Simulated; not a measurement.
# AlCN (quintet): from Hartree-Fock to the top rungs, cc-pVDZ, part 2 of 2

Gaussian basis; cc-pVDZ, core rule «outside noble gas», up to 7 orbitals frozen. Earlier steps stand in the parts before.

## 7. CCSDT(Q) on ROHF

in.yaml

```yaml
crystal:
  periodic: [false, false, false]
  atoms:
    - {symbol: Al, position_ang: [0.000000, 0.000000, 1.587667]}
    - {symbol: N, position_ang: [0.000000, 0.000000, -0.204933]}
    - {symbol: C, position_ang: [0.000000, 0.000000, -1.382733]}
basis:
  gaussian: {orbitals: cc-pVDZ}
magnetization: {spin_polarized: false, initial_magnetization: 4}
correlation: {method: ccsdt_q, electrons: outside_noble_gas}
```

On the command line:

```
$ dft run in.yaml --threads 1 --pin off --events-out ev --progress --plain --max-ram 2393MiB
```

Standard output:

```text
Functional definition: HF
  name "HF"
  cite "Fock, Z. Phys. 61, 126 (1930) doi:10.1007/BF01340294"
  parent pbe
  exchange = exact_x
  correlation = 0
845 factors; integrals over basis functions are off by at most 1.9e-7 eV
mean field evaluation 1: about -9085.7207 eV, gradient 2.3e1 eV
mean field evaluation 2: about -9085.7262 eV, gradient 2.3e1 eV
mean field evaluation 4: about -9088.6271 eV, gradient 3.1e0 eV
mean field evaluation 8: about -9088.8268 eV, gradient 3.7e-1 eV
mean field evaluation 16: about -9087.4512 eV, gradient 1.9e1 eV
mean field evaluation 32: about -9083.2342 eV, gradient 3.1e1 eV
mean field evaluation 64: about -9088.7668 eV, gradient 1.4e0 eV
mean field evaluation 96: about -9087.9105 eV, gradient 1.6e-1 eV
mean field evaluation 128: about -9087.9096 eV, gradient 1.6e-1 eV
mean field evaluation 160: about -9084.9483 eV, gradient 5.4e0 eV
mean field evaluation 192: about -9085.6807 eV, gradient 4.1e0 eV
mean field evaluation 224: about -9083.7466 eV, gradient 1.4e1 eV
mean field evaluation 256: about -9083.9035 eV, gradient 2.0e1 eV
mean field evaluation 288: about -9084.6605 eV, gradient 5.8e-3 eV
mean field evaluation 320: about -9085.4173 eV, gradient 1.1e-1 eV
mean field evaluation 352: about -9087.6050 eV, gradient 4.8e0 eV
mean field evaluation 384: about -9087.9105 eV, gradient 2.1e-2 eV
mean field evaluation 416: about -9085.0522 eV, gradient 1.5e1 eV
mean field evaluation 448: about -9084.0450 eV, gradient 1.5e1 eV
mean field evaluation 480: about -9085.4888 eV, gradient 9.4e0 eV
mean field evaluation 512: about -9084.8299 eV, gradient 7.2e-1 eV
mean field evaluation 544: about -9085.4178 eV, gradient 4.4e-2 eV
mean field evaluation 576: about -9084.4016 eV, gradient 3.4e0 eV
mean field evaluation 608: about -9088.8286 eV, gradient 4.4e-4 eV
mean field evaluation 640: about -9088.8211 eV, gradient 2.4e-1 eV
mean field evaluation 672: about -9085.4178 eV, gradient 3.6e-4 eV
mean field evaluation 704: about -9087.9104 eV, gradient 4.2e-2 eV
mean field evaluation 736: about -9086.4629 eV, gradient 5.3e-2 eV
mean field evaluation 768: about -9087.0992 eV, gradient 6.6e0 eV
mean field evaluation 800: about -9087.7471 eV, gradient 1.9e-4 eV
mean field -9088.82860773 eV, -334.0082907049 hartree, gradient 3.3e-6 eV, S^2 6.000000; 13 other end points of the search recorded, 0 dependent functions left out
mean field evaluation 832: about -9089.7058 eV, gradient 1.1e0 eV
mean field evaluation 864: about -9086.0770 eV, gradient 2.0e0 eV
determinant -9088.82860773 eV, -334.0082907049 hartree, with singles and doubles -9097.20643664 eV, -334.3161702387 hartree
determinant -9087.91054837 eV, -333.9745526455 hartree, with singles and doubles -9095.27108102 eV, -334.2450472313 hartree
determinant -9087.74714693 eV, -333.9685477535 hartree, with singles and doubles -9095.10702302 eV, -334.2390182109 hartree
determinant -9086.80519838 eV, -333.9339317827 hartree, with singles and doubles -9093.71271936 eV, -334.1877784966 hartree
determinant -9086.46296109 eV, -333.9213547942 hartree, with singles and doubles -9093.53265866 eV, -334.1811613880 hartree
determinant -9086.24656284 eV, -333.9134023053 hartree, with singles and doubles -9094.56189195 eV, -334.2189850138 hartree
determinant -9085.91787672 eV, -333.9013233131 hartree, with singles and doubles -9092.86535933 eV, -334.1566385899 hartree
determinant -9085.53288616 eV, -333.8871751711 hartree, with singles and doubles -9093.00415237 eV, -334.1617391401 hartree
determinant -9085.41778623 eV, -333.8829453265 hartree, with singles and doubles -9093.53702840 eV, -334.1813219729 hartree
7 core orbitals not correlated: weight in the atoms' cores, before any rotation towards them, 1.000 or more for the frozen orbitals, at most 0.000 for the correlated occupied ones
reference -9088.82860773 eV, -334.0082907049 hartree; 8, 4 occupied and 31, 35 virtual orbitals, 845 factors
second order -7.86566383 eV of doubles, -0.17475797 eV of singles
cycle   1  -7.86614795 eV  change    1.9e-1 eV  update   1.2e-1
cycle   2  -8.41723454 eV  change   -5.5e-1 eV  update   6.5e-2
cycle   3  -8.81415465 eV  change   -4.0e-1 eV  update   3.6e-2
cycle   4  -8.78696233 eV  change    2.7e-2 eV  update   1.4e-2
cycle   5  -8.77455449 eV  change    1.2e-2 eV  update   1.0e-2
cycle   6  -8.78086509 eV  change   -6.3e-3 eV  update   3.1e-3
cycle   7  -8.78483188 eV  change   -4.0e-3 eV  update   1.9e-3
cycle   8  -8.78400640 eV  change    8.3e-4 eV  update   8.2e-4
cycle   9  -8.78298653 eV  change    1.0e-3 eV  update   4.2e-4
cycle  10  -8.78375631 eV  change   -7.7e-4 eV  update   2.2e-4
cycle  11  -8.78389201 eV  change   -1.4e-4 eV  update   1.1e-4
cycle  12  -8.78389230 eV  change   -2.9e-7 eV  update   5.4e-5
cycle  13  -8.78392017 eV  change   -2.8e-5 eV  update   3.3e-5
cycle  14  -8.78389684 eV  change    2.3e-5 eV  update   1.4e-5
cycle  15  -8.78389164 eV  change    5.2e-6 eV  update   8.0e-6
cycle  16  -8.78391316 eV  change   -2.2e-5 eV  update   3.6e-6
cycle  17  -8.78391398 eV  change   -8.2e-7 eV  update   1.6e-6
cycle  18  -8.78391540 eV  change   -1.4e-6 eV  update   1.0e-6
perturbative correction -0.04848059 eV, -0.0017816290 hartree
Total energy: -9097.66100373 eV, -334.3328752711 hartree
```

Run time: 43 s. Hardware: 1 thread of Arm Neoverse V1, shared host; peak memory 0.48 GiB.

From the report: correlation -8.8324 eV; T1 0.043; largest double amplitude 0.13.

## 8. CCSDT(Q) on UHF

Changes to in.yaml since step 7:

```diff
@@ -8,3 +8,3 @@
   gaussian: {orbitals: cc-pVDZ}
-magnetization: {spin_polarized: false, initial_magnetization: 4}
+magnetization: {spin_polarized: true, initial_magnetization: 4}
 correlation: {method: ccsdt_q, electrons: outside_noble_gas}
```

The command is unchanged.

Standard output:

```text
Functional definition: HF
  name "HF"
  cite "Fock, Z. Phys. 61, 126 (1930) doi:10.1007/BF01340294"
  parent pbe
  exchange = exact_x
  correlation = 0
845 factors; integrals over basis functions are off by at most 1.9e-7 eV
mean field evaluation 1: about -9082.6734 eV, gradient 2.4e1 eV
mean field evaluation 2: about -9082.6794 eV, gradient 2.4e1 eV
mean field evaluation 4: about -9088.4283 eV, gradient 5.7e0 eV
mean field evaluation 8: about -9089.7293 eV, gradient 6.0e-1 eV
mean field evaluation 16: about -9082.6734 eV, gradient 2.4e1 eV
mean field evaluation 32: about -9088.0010 eV, gradient 1.8e-4 eV
mean field evaluation 64: about -9088.1621 eV, gradient 6.4e0 eV
mean field evaluation 96: about -9087.9949 eV, gradient 3.4e-1 eV
mean field evaluation 128: about -9086.6563 eV, gradient 2.1e-1 eV
mean field evaluation 160: about -9086.2397 eV, gradient 2.4e0 eV
mean field evaluation 192: about -9084.9472 eV, gradient 1.6e-3 eV
mean field evaluation 224: about -9084.5840 eV, gradient 2.4e0 eV
mean field evaluation 256: about -9087.0280 eV, gradient 1.8e-1 eV
mean field evaluation 288: about -9088.0228 eV, gradient 4.5e-3 eV
mean field evaluation 320: about -9086.0945 eV, gradient 1.0e0 eV
mean field evaluation 352: about -9087.7929 eV, gradient 9.0e-1 eV
mean field evaluation 384: about -9088.0010 eV, gradient 8.1e-3 eV
mean field evaluation 416: about -9086.6585 eV, gradient 4.2e-3 eV
mean field evaluation 448: about -9087.9780 eV, gradient 7.6e-1 eV
mean field evaluation 480: about -9084.9441 eV, gradient 2.4e-1 eV
mean field evaluation 512: about -9085.8283 eV, gradient 1.4e0 eV
mean field evaluation 544: about -9084.6959 eV, gradient 7.9e-1 eV
mean field evaluation 576: about -9087.7279 eV, gradient 2.7e0 eV
mean field evaluation 608: about -9089.7436 eV, gradient 6.3e-3 eV
mean field evaluation 640: about -9088.0228 eV, gradient 5.7e-4 eV
mean field -9089.74355757 eV, -334.0419144911 hartree, gradient 1.9e-6 eV, S^2 6.377901; 10 other end points of the search recorded, 0 dependent functions left out
determinant -9089.74355757 eV, -334.0419144911 hartree, with singles and doubles -9097.22438149 eV, -334.3168296997 hartree
determinant -9088.02281739 eV, -333.9786784561 hartree, with singles and doubles -9095.11600468 eV, -334.2393482811 hartree
determinant -9088.00098382 eV, -333.9778760872 hartree, with singles and doubles -9095.27509048 eV, -334.2451945763 hartree
determinant -9087.02791394 eV, -333.9421164285 hartree, with singles and doubles -9093.71585208 eV, -334.1878936221 hartree
determinant -9086.65845938 eV, -333.9285392238 hartree, with singles and doubles -9093.53669714 eV, -334.1813097994 hartree
7 core orbitals not correlated: weight in the atoms' cores, before any rotation towards them, 1.000 or more for the frozen orbitals, at most 0.000 for the correlated occupied ones
reference -9089.74355757 eV, -334.0419144911 hartree; 8, 4 occupied and 31, 35 virtual orbitals, 845 factors
second order -6.53647111 eV of doubles, -0.00000000 eV of singles
cycle   1  -6.74465450 eV  change   -2.1e-1 eV  update   1.2e-1
cycle   2  -7.32897017 eV  change   -5.8e-1 eV  update   6.4e-2
cycle   3  -7.85909806 eV  change   -5.3e-1 eV  update   4.9e-2
cycle   4  -7.83361730 eV  change    2.5e-2 eV  update   2.0e-2
cycle   5  -7.84603604 eV  change   -1.2e-2 eV  update   1.1e-2
cycle   6  -7.87070113 eV  change   -2.5e-2 eV  update   5.6e-3
cycle   7  -7.87105045 eV  change   -3.5e-4 eV  update   3.4e-3
cycle   8  -7.87197050 eV  change   -9.2e-4 eV  update   1.8e-3
cycle   9  -7.87616174 eV  change   -4.2e-3 eV  update   7.7e-4
cycle  10  -7.87583459 eV  change    3.3e-4 eV  update   4.1e-4
cycle  11  -7.87619277 eV  change   -3.6e-4 eV  update   2.2e-4
cycle  12  -7.87626939 eV  change   -7.7e-5 eV  update   1.1e-4
cycle  13  -7.87624465 eV  change    2.5e-5 eV  update   6.7e-5
cycle  14  -7.87633928 eV  change   -9.5e-5 eV  update   3.1e-5
cycle  15  -7.87636757 eV  change   -2.8e-5 eV  update   1.9e-5
cycle  16  -7.87634266 eV  change    2.5e-5 eV  update   8.0e-6
cycle  17  -7.87633572 eV  change    6.9e-6 eV  update   4.0e-6
cycle  18  -7.87632781 eV  change    7.9e-6 eV  update   2.0e-6
cycle  19  -7.87632775 eV  change    5.7e-8 eV  update   1.1e-6
cycle  20  -7.87632944 eV  change   -1.7e-6 eV  update   6.2e-7
cycle  21  -7.87633026 eV  change   -8.2e-7 eV  update   3.6e-7
perturbative correction -0.04161998 eV, -0.0015295062 hartree
Total energy: -9097.66150781 eV, -334.3328937956 hartree
```

It took 36 s on 1 thread of Arm Neoverse V1, shared host; peak memory 0.38 GiB.

From the report: ⟨S²⟩ of the determinant 6.378 (pure quintet: 6.00); correlation -7.9180 eV; T1 0.056; largest double amplitude 0.13.

## 9. The ladder

The yardstick is UCCSDT(Q), where the cluster series has nearly closed. Rows without a time are mean-field rows or come out of runs for another level: lower rungs of the coupled-cluster runs, or the Hartree-Fock search.

Differences are taken before rounding.

| method | energy from the lowest ROHF (kcal/mol) | from UCCSDT(Q) (kcal/mol) | time |
| --- | --- | --- | --- |
| ROHF | 0.00 | +203.69 |  |
| UHF | -21.10 | +182.59 |  |
| RMP2 | -185.42 | +18.28 |  |
| UMP2 | -171.83 | +31.86 |  |
| CISD | -176.05 | +27.64 | 23 s |
| RCCSD | -193.13 | +10.56 |  |
| UCCSD | -193.83 | +9.86 |  |
| RCCSD(T) | -201.98 | +1.72 | 8 s |
| UCCSD(T) | -201.61 | +2.09 | 6 s |
| BCCD(T) | -201.90 | +1.79 | 9 s |
| RCCSDT | -202.56 | +1.13 |  |
| UCCSDT | -202.73 | +0.96 |  |
| RCCSDT(Q) | -203.68 | +0.01 | 43 s |
| UCCSDT(Q) | -203.69 | 0 | 36 s |

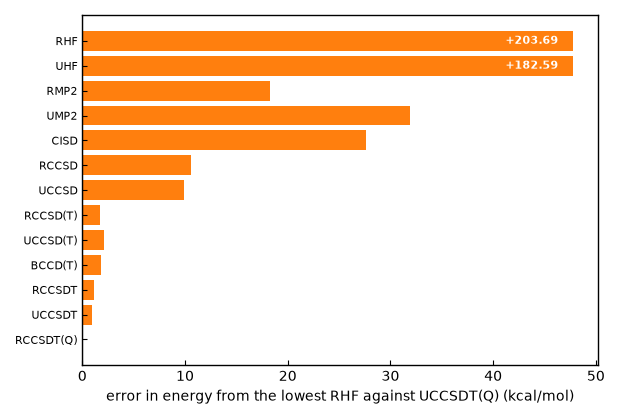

Error of each method against UCCSDT(Q). Bars with a number in them are cut short.

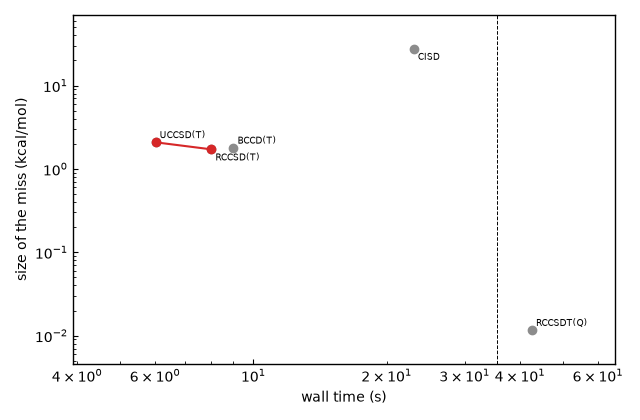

Miss against cost. Red marks the levels that no quicker level drawn beats (of those quicker than the yardstick), and the dashed line is the time of UCCSDT(Q). Times are from a shared host.

## 10. What came out

What follows sums up all 2 parts.

```
                         quantity              value
    UCCSDT(Q) from the ROHF energy         -8.8330 eV
              RMP2 from UCCSDT(Q)    +18.28 kcal/mol
              UMP2 from UCCSDT(Q)    +31.86 kcal/mol
             RCCSD from UCCSDT(Q)    +10.56 kcal/mol
          RCCSD(T) from UCCSDT(Q)     +1.72 kcal/mol
          UCCSD(T) from UCCSDT(Q)     +2.09 kcal/mol
         RCCSDT(Q) from UCCSDT(Q)     +0.01 kcal/mol
levels within 1 kcal/mol (43 meV)  UCCSDT, RCCSDT(Q)
                    T1 diagnostic              0.043
```

RCCSD(T) lands +1.72 kcal/mol from the yardstick (0.8 % of the correlation energy). These misses are within one basis, not against nature; the frozen cores of restricted and unrestricted runs differ, which can shift their rows.

With open shells the CI space here admits some higher excitations, so it is larger than plain CISD.

For cost: RCCSD(T) gets within 1.72 kcal/mol in 8 s, where UCCSDT(Q) took 36 s; the quickest level in the cost chart, UCCSD(T), takes 6 s and misses by 2.09 kcal/mol.
